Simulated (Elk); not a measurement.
# EuZn2P2: spin-resolved bands and density of states

Aim: the bands and densities of states of EuZn2P2 in the lowest state of several starts.

Method: PBE; all-electron APW+lo, Dirac cores, scalar-relativistic bands, in Elk 11.2.3 (patched build).

### Step 1. Starting point

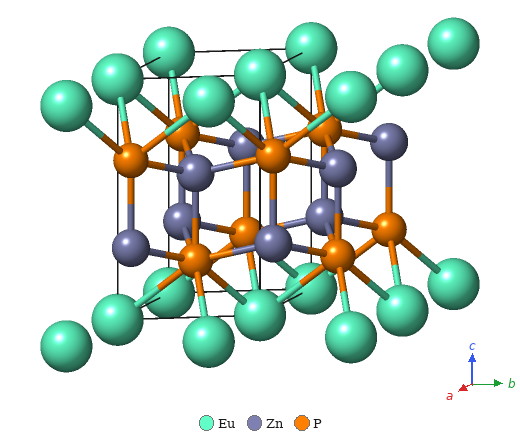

The starting structure, seen slightly off an axis (europium green, zinc blue, phosphorus orange). 2×2×1 cells are drawn. Bonds to atoms that aren't drawn are left out. Some periodic images of atoms are drawn too.

Coordinates:

```cif
data_structure
_symmetry_space_group_name_H-M 'P-3m1'
_symmetry_Int_Tables_number 164
_cell_length_a 4.0642
_cell_length_b 4.0642
_cell_length_c 6.9107
_cell_angle_alpha 90.000
_cell_angle_beta 90.000
_cell_angle_gamma 120.000
_cell_volume 98.86
loop_
_atom_site_label
_atom_site_type_symbol
_atom_site_symmetry_multiplicity
_atom_site_Wyckoff_symbol
_atom_site_fract_x
_atom_site_fract_y
_atom_site_fract_z
_atom_site_occupancy
Eu1 Eu 1 a 0.00000 0.00000 0.00000 1
Zn1 Zn 2 d 0.66667 0.33333 0.36594 1
P1 P 2 d 0.66667 0.33333 0.72977 1
```

The cell comes from a database of computed structures and need not be the stable phase.

### Step 2. The magnetic state

Bands and densities of states are read from a converged potential, so the magnetic state comes first.

This is the lowest of the starts that converged (ferro +).

Moments are seeded by fields in the spheres (the last three columns under atoms), set against the wanted direction and reduced each loop.

Contents of elk.in:

```
tasks
  0
  33
  73

xctype
  20

reducebf
  0.6

epsengy
  1e-05

maxscl
  100

rgkmax
  7.0

nempty
  12

swidth
  0.003

lmaxi
  3

spinpol
  .true.

sppath
  './'

avec
  7.68020246292 0.00000000000 0.00000000000
  -3.84010123156 6.65125043914 0.00000000000
  0.00000000000 0.00000000000 13.05938142765

atoms
  3
  'Eu.in'
  1
  0.0000000000 0.0000000000 0.0000000000   0.000000 0.000000 -0.750000
  'Zn.in'
  2
  0.6666666700 0.3333333300 0.3659414300   0.000000 0.000000 0.000000
  0.3333333300 0.6666666700 0.6340585700   0.000000 0.000000 0.000000
  'P.in'
  2
  0.6666666700 0.3333333300 0.7297661800   0.000000 0.000000 0.000000
  0.3333333300 0.6666666700 0.2702338200   0.000000 0.000000 0.000000

ngridk
  8 8 4

plot3d
  0 0 0
  1 0 0
  0 1 0
  0 0 1
  21 21 35
```

Run with:

```sh
> OMP_NUM_THREADS=2 elk
```

Numbers of over 12 decimals in the logs are rounded to 6 here.

The program printed:

```text
Warning(gndstate): core states of species 3 leak from the muffin-tin :   0.3528284691E-03

--- INFO.OUT ---
┌─────────────────────────┐
│ Elk code version 11.2.3 │
└─────────────────────────┘

All units are atomic (Hartree, Bohr, etc.)

┌─────────────────────────────────────────────────┐
│ Ground-state run starting from atomic densities │
└─────────────────────────────────────────────────┘

Lattice vectors :
   7.680202463       0.000000000       0.000000000
  -3.840101232       6.651250439       0.000000000
   0.000000000       0.000000000       13.05938143

Species : 1 (Eu)
 parameters loaded from : Eu.in
 name : europium
 nuclear charge    :   -63.00000000
 electronic charge :    63.00000000
 atomic mass :    277013.4259
 muffin-tin radius :    2.800000000
 number of radial points in muffin-tin :   1393
 inner part over the whole radius :   0.9899008687E-02
 number on inner part of muffin-tin    :    997
 approximate nuclear radius :   0.9548609764E-04
 number of mesh points to nuclear radius :    510
 atomic positions (lattice), magnetic fields (Cartesian) :
  1 :   0.00000000  0.00000000  0.00000000    0.00000000  0.00000000 -0.75000000

Species : 2 (Zn)
 parameters loaded from : Zn.in
 name : zinc
 nuclear charge    :   -30.00000000
 electronic charge :    30.00000000
 atomic mass :    119233.3130
 muffin-tin radius :    2.377542154
 number of radial points in muffin-tin :    993
 inner part over the whole radius :   0.9871119644E-02
 number on inner part of muffin-tin    :    701
 approximate nuclear radius :   0.7484757725E-04
 number of mesh points to nuclear radius :    338
 atomic positions (lattice), magnetic fields (Cartesian) :
  1 :  -0.33333333  0.33333333  0.36594143    0.00000000  0.00000000  0.00000000
  2 :   0.33333333 -0.33333333 -0.36594143    0.00000000  0.00000000  0.00000000

Species : 3 (P)
 parameters loaded from : P.in
 name : phosphorus
 nuclear charge    :   -15.00000000
 electronic charge :    15.00000000
 atomic mass :    56461.71230
 muffin-tin radius :    2.179413642
 number of radial points in muffin-tin :    793
 inner part over the whole radius :   0.9824639698E-02
 number on inner part of muffin-tin    :    553
 approximate nuclear radius :   0.6081821256E-04
 number of mesh points to nuclear radius :    249
 atomic positions (lattice), magnetic fields (Cartesian) :
  1 :  -0.33333333  0.33333333 -0.27023382    0.00000000  0.00000000  0.00000000
  2 :   0.33333333 -0.33333333  0.27023382    0.00000000  0.00000000  0.00000000

Total number of atoms per unit cell :    5
Total muffin-tin volume :    291.2668808
 ratio of muffin-tin to unit cell volume :   0.4366088442

Spin treatment :
 spin-polarised
 global magnetic field (Cartesian) :    0.000000000       0.000000000       0.000000000
 collinear magnetisation in z-direction

Number of Bravais lattice symmetries :   24
Number of crystal symmetries         :   12
Crystal has inversion symmetry
Real symmetric eigensolver will be used

k-point grid :      8     8     4
k-point offset :    0.000000000       0.000000000       0.000000000
k-point set is reduced with full crystal symmetry group
Total number of k-points :       35

Muffin-tin radius times maximum |G+k| :    7.000000000
 using average radius
Maximum |G+k| for APW functions       :    2.937742129
Maximum (1/2)|G+k|²                   :    4.315164407
Maximum |G| for potential and density :    12.00000000
Constant for pseudocharge density :    8
 order of it for each species :   15  15  15
 order of it for pair densities of each species (exact exchange by exxq0 0: 15) :   13  10   7
Radial integration step length :    1

G-vector grid sizes :     30    30    50
Number of G-vectors :    19531

Maximum angular momentum used for
 APW functions            :    8
 outer part of muffin-tin :    6
 inner part of muffin-tin :    3

Number of empty states         :     60
Total number of valence states :    184
Total number of core states    :     90

Third-order local-orbitals added for an l without core states : T
Total number of local-orbitals :     88

Exchange-correlation functional :     20     0     0
 Perdew-Burke-Ernzerhof, Phys. Rev. Lett. 77, 3865 (1996)
 gradient requirement :    1
 generalised gradient approximation (GGA)

Smearing type :    3
 Fermi-Dirac
Smearing width :   0.3000000000E-02
Effective electronic temperature (K) :    947.3250744

Mixing type :    3
 Broyden mixing, J. Phys. A: Math. Gen. 17, L317 (1984)

Kohn-Sham potential initialised from atomic data

┌──────────────────────────────┐
│ Self-consistent loop started │
└──────────────────────────────┘

┌─────────────────┐
│ Loop number : 1 │
└─────────────────┘

Energies :
 Fermi                       :     0.180129
 sum of occupied eigenvalues :     -9123.9499564039
 electron kinetic            :      16115.444162024
 core electron kinetic       :      15516.597716627
 Coulomb                     :     -30813.180804443
 Coulomb potential           :     -24743.142850334
 nuclear-nuclear             :     -1534.2900905366
 electron-nuclear            :     -33846.263073233
 Hartree                     :      4567.3723593266
 Madelung                    :     -18441.609379276
 xc potential                :     -495.82960187890
 xc effective B-field        :    -0.388192
 external B-field            :      0.000000
 exchange                    :     -423.49504535971
 correlation                 :     -7.647343
 electron entropic           :    -0.82831052423757E-02
 total energy                :     -15128.887314243
 (external B-field energy excluded from total)

Density of states at Fermi energy :    279.8969503
 (states/Hartree/unit cell)

Estimated indirect band gap :   0.6935054093E-04
 from k-point 12 to k-point 29
Estimated direct band gap   :   0.6253983306E-03
 at k-point 17

Charges :
 core                        :    90.00000000
 valence                     :    63.00000000
 interstitial                :    8.066533316
 muffin-tins (core leakage)
  species : 1 (Eu)
   atom 1                    :    60.10446707     (  0.1940617421E-04)
  species : 2 (Zn)
   atom 1                    :    28.74013177     (  0.9826341144E-04)
   atom 2                    :    28.74013177     (  0.9826341144E-04)
  species : 3 (P)
   atom 1                    :    13.67436804     (  0.3500881955E-03)
   atom 2                    :    13.67436804     (  0.3500881955E-03)
 total in muffin-tins        :    144.9334667
 total calculated charge     :    152.9984348
 total charge                :    153.0000000
 error                       :   0.1565184918E-02

Moments :
 interstitial                :   0.3214509855
 muffin-tins
  species : 1 (Eu)
   atom 1                    :    5.544225221
  species : 2 (Zn)
   atom 1                    :   0.1805466835E-01
   atom 2                    :   0.1805466835E-01
  species : 3 (P)
   atom 1                    :   0.5711825667E-02
   atom 2                    :   0.5711825667E-02
 total in muffin-tins        :    5.591758210
 total moment                :    5.913209195

[... earlier loops left out ...]

┌──────────────────┐
│ Loop number : 23 │
└──────────────────┘

Energies :
 Fermi                       :     0.252264
 sum of occupied eigenvalues :     -9113.4039822513
 electron kinetic            :      16145.277553615
 core electron kinetic       :      15516.335670289
 Coulomb                     :     -30840.849106313
 Coulomb potential           :     -24693.826593336
 nuclear-nuclear             :     -1534.2900905366
 electron-nuclear            :     -33950.762891587
 Hartree                     :      4644.2038758111
 Madelung                    :     -18493.935809645
 xc potential                :     -564.26347134467
 xc effective B-field        :    -0.591471
 external B-field            :      0.000000
 exchange                    :     -425.80114199821
 correlation                 :     -7.666536
 electron entropic           :    -0.14478106842013E-02
 total energy                :     -15129.040678690
 (external B-field energy excluded from total)

Density of states at Fermi energy :    36.12260220
 (states/Hartree/unit cell)

Estimated indirect band gap :   0.2177839095E-02
 from k-point 16 to k-point 26
Estimated direct band gap   :   0.8846437121E-02
 at k-point 1

Charges :
 core                        :    90.00000000
 valence                     :    63.00000000
 interstitial                :    7.338445219
 muffin-tins (core leakage)
  species : 1 (Eu)
   atom 1                    :    61.15623459     (  0.1811963304E-04)
  species : 2 (Zn)
   atom 1                    :    28.92255276     (  0.9278351624E-04)
   atom 2                    :    28.92255276     (  0.9278351624E-04)
  species : 3 (P)
   atom 1                    :    13.33010734     (  0.3528284691E-03)
   atom 2                    :    13.33010734     (  0.3528284691E-03)
 total in muffin-tins        :    145.6615548
 total calculated charge     :    152.9986955
 total charge                :    153.0000000
 error                       :   0.1304489446E-02

Moments :
 interstitial                :   0.2334492460
 muffin-tins
  species : 1 (Eu)
   atom 1                    :    6.803797230
  species : 2 (Zn)
   atom 1                    :   0.3485626097E-02
   atom 2                    :   0.3485626097E-02
  species : 3 (P)
   atom 1                    :  -0.2844664523E-01
   atom 2                    :  -0.2844664523E-01
 total in muffin-tins        :    6.753875192
 total moment                :    6.987324438

┌──────────────────────────────┐
│ Self-consistent loop stopped │
└──────────────────────────────┘

Warning : core states of species 3 leak from the muffin-tin :   0.3528284691E-03

Wrote STATE.OUT
```

Run time: 9.2 min. Hardware: 2 threads of Arm Neoverse V2, shared host; peak memory 0.37 GiB; 18 min of CPU time.

Spin moment in the muffin-tin sphere by atom:

```tsv
atom	spin moment in the muffin-tin sphere (μB)
Eu1	6.80
Zn2	0.00
Zn3	0.00
P4	-0.03
P5	-0.03
```

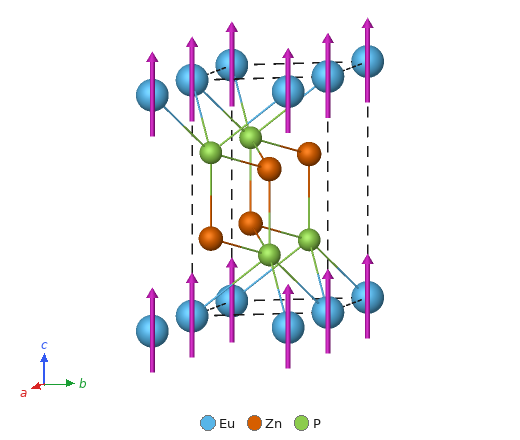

Spin moment in the muffin-tin sphere as arrows, the longest 6.80 μB. Up and down stand for the sign. Arrows give size and sign along the axis of quantisation, drawn up and down the page. Bonds to atoms that aren't drawn are left out. 2×1×1 cells are drawn. Some periodic images of atoms are drawn too.

Read from the output:

```yaml
density_of_states_at_the_fermi_level: 1.327 states/eV/cell
moment_between_the_spheres: 0.2334 μB
magnetization: 6.987 μB
final_state: ferromagnetic
```

### Step 3. Levels along a path and on the mesh

The potential is kept. Point names follow a standard table for this cell's lattice and can differ from other conventions. The density of states is interpolated from the levels on the mesh (so its value at the Fermi level can differ from the smeared one of the ground-state run), and the bands are solved anew along a path of special points.

elk.in: that of step 2 with these lines changed.

```diff
@@ -1,5 +1,5 @@
 tasks
-  0
-  33
-  73
+  10
+  20
+  15
 
@@ -44,3 +44,3 @@
   1
-  0.0000000000 0.0000000000 0.0000000000   0.000000 0.000000 -0.750000
+  0.0000000000 0.0000000000 0.0000000000   0.000000 0.000000 -0.000750
   'Zn.in'
@@ -57,7 +57,14 @@
 
-plot3d
-  0 0 0
-  1 0 0
-  0 1 0
-  0 0 1
-  21 21 35
+wplot
+  300 60 1
+  -0.35000 0.25000
+
+plot1d
+  7 84
+  0.00000000 0.00000000 0.00000000
+  0.50000000 0.00000000 0.00000000
+  0.33333333 0.33333333 0.00000000
+  0.00000000 0.00000000 0.00000000
+  0.00000000 0.00000000 0.50000000
+  0.50000000 0.00000000 0.50000000
+  0.33333333 0.33333333 0.50000000
```

Run with:

```sh
> OMP_NUM_THREADS=2 elk
```

The program printed:

```text
┌─────────────────────────────────┐
│ Elk code version 11.2.3 started │
└─────────────────────────────────┘

Info(readinput): the functional depends on the density's gradient
 muffin-tin radial points multiplied by    2.00000
 (not where nrmtscf is given)

┌───────────────────┐
│ Current task : 10 │
└───────────────────┘
Info(checkmt): changed muffin-tin radius of species 2 (Zn) from   2.4000 to   2.3775
Info(checkmt): changed muffin-tin radius of species 3 (P) from   2.2000 to   2.1794

Info(writedos):
 Total density of states written to TDOS.OUT

 Partial density of states written to PDOS_Sss_Aaaaa.OUT
 for all species and atoms

 Spin-quantisation axis :    0.000000000       0.000000000       1.000000000

 Eigenvalues of a random matrix symmetrised with the site
 symmetries in the Yₗₘ basis written to ELMIREP.OUT for all
 species and atoms. Degenerate eigenvalues correspond to
 irreducible representations of each site symmetry group

 Interstitial density of states written to IDOS.OUT

 Fermi energy is at zero in plots

 DOS units are states/Hartree/unit cell

┌───────────────────┐
│ Current task : 20 │
└───────────────────┘

Info(bandstr):
 Band structure plot written to BAND.OUT

 Fermi energy is at zero in plot

 Vertex location lines written to BANDLINES.OUT

┌───────────────────┐
│ Current task : 15 │
└───────────────────┘

Info(writelsj):
 muffin-tin L, S and J expectation values written to LSJ.OUT

┌──────────────────┐
│ Elk code stopped │
└──────────────────┘
```

Run time: 2.5 min. Hardware: 2 threads; peak memory 0.49 GiB; 4.8 min of CPU time.

The electronic bands at the labelled points (eV, zero at the Fermi level; # counts the bands kept):

```tsv
point	#18	#19	#20	#21	#22	#23	#24	#51
Γ	-0.44	-0.44	-0.35	-0.12	0.12	0.12	0.56	0.19
M	-0.47	-0.46	-0.41	-0.41	-0.35	-0.31	-0.22	0.11
K	-0.46	-0.46	-0.42	-0.41	-0.41	-0.37	2.50	2.64
Γ	-0.44	-0.44	-0.35	-0.12	0.12	0.12	0.56	0.19
A	-0.44	-0.43	-0.39	-0.35	-0.20	-0.20	0.04	0.20
L	-0.47	-0.41	-0.41	-0.40	-0.26	-0.21	-0.20	0.34
H	-0.47	-0.47	-0.43	-0.39	-0.39	-0.37	1.32	1.71
```

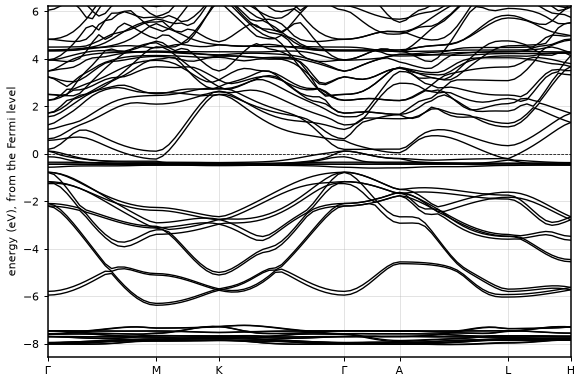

Electronic bands along the path.

The density of states has structure finer than the step of the table below, so its rows give means over 1 eV, whole bins alone (the curve runs from -9.52 to 6.75 eV). Peaks (eV: height): up -7.7: 19.2, -0.4: 34.0; down -7.8: 19.7, -7.5: 12.7, -3.2: 3.08, 4.2: 13.6; Eu1 f up -0.4: 32.5; Eu1 f down 4.2: 12.3; Zn2 d up -7.7: 9.00, -7.5: 6.10.

Table of density of states by energy, zero at the Fermi level; means over each step; 7 of 8 lines; values in states/eV/cell:

```tsv
energy (eV)	up	down	Eu1 f up	Eu1 f down	Zn2 d up	Zn2 d down	P4 p up
-9	0	0	0	0	0	0	0
-8	8.13	8.02	0.00104	7.4e-4	3.75	3.70	0.0645
-7	1.87	1.98	3.3e-4	2.5e-4	0.853	0.904	0.00513
-6	0.675	0.553	0.00116	5.3e-4	0.0336	0.0254	0.0682
-5	1.11	1.20	0.00580	0.00324	0.0597	0.0637	0.118
-4	0.811	0.693	0.00458	0.00159	0.0178	0.0157	0.116
-3	1.73	1.62	0.0210	0.00463	0.0429	0.0379	0.284
-2	1.60	1.71	0.0915	0.0122	0.0525	0.0574	0.290
-1	1.11	0.226	0.988	0.00339	0.00358	0.00904	0.0151
0	6.20	0.0564	5.66	2.8e-4	0.0126	0.00151	0.0351
1	0.887	0.872	0.0547	0.0141	0.0142	0.0168	0.0324
2	1.80	1.58	0.0548	0.0786	0.0228	0.0216	0.0651
3	1.88	2.07	0.0296	0.287	0.0242	0.0227	0.0758
4	1.82	6.33	0.0218	4.72	0.0223	0.0258	0.0881
5	1.41	3.07	0.0140	1.48	0.0169	0.0218	0.0653
6	1.60	1.75	0.0186	0.153	0.0206	0.0186	0.0966
```

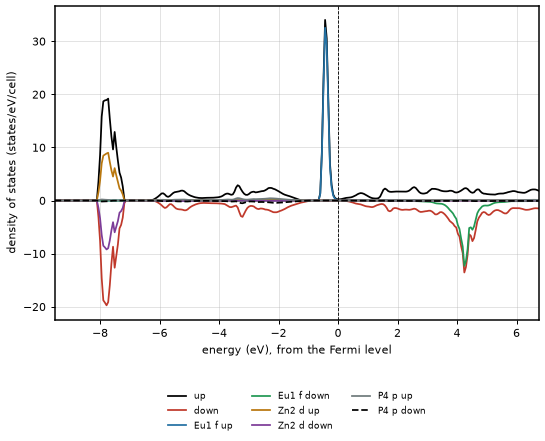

Density of states, plotted against energy. Down spins are drawn negative.

### Step 4. Outcome

```
state          : ferromagnetic
largest moment : 6.80 μB
```

Right at the Fermi level (the table gives means over its steps) the density of states is 0.23 states/eV a cell for spin up and 0 for spin down: one channel has a gap there. Within the window shown, the centres of the Eu1 f states of the two spins lie 4.6 eV apart, a rough measure of the splitting of the spins. The state is the lowest of the starts that converged; no opposed start was among them. These are Kohn–Sham levels without spin–orbit coupling. The f shell is half filled, so the spin-only picture is fair. Without a U the functional spreads the 4f electrons too much, so the state and its energies are unreliable.

[Logs and program files are shortened in this print: banners, set-up blocks, solver, clock and traceback lines can be left out without a mark of their own.]

[Logs are printed without paths, hosts, clocks, repeated set-up lines and the standing remarks that a program may print on its own settings, such as how far it seeks lower states.]

[Hosts, paths, dates, database ids (printed as entryN), source tags and the programs' standing remarks are cut or masked in the printed files.]

[Where a cell is said to come from a database of computed structures, the database is the Materials Project.]
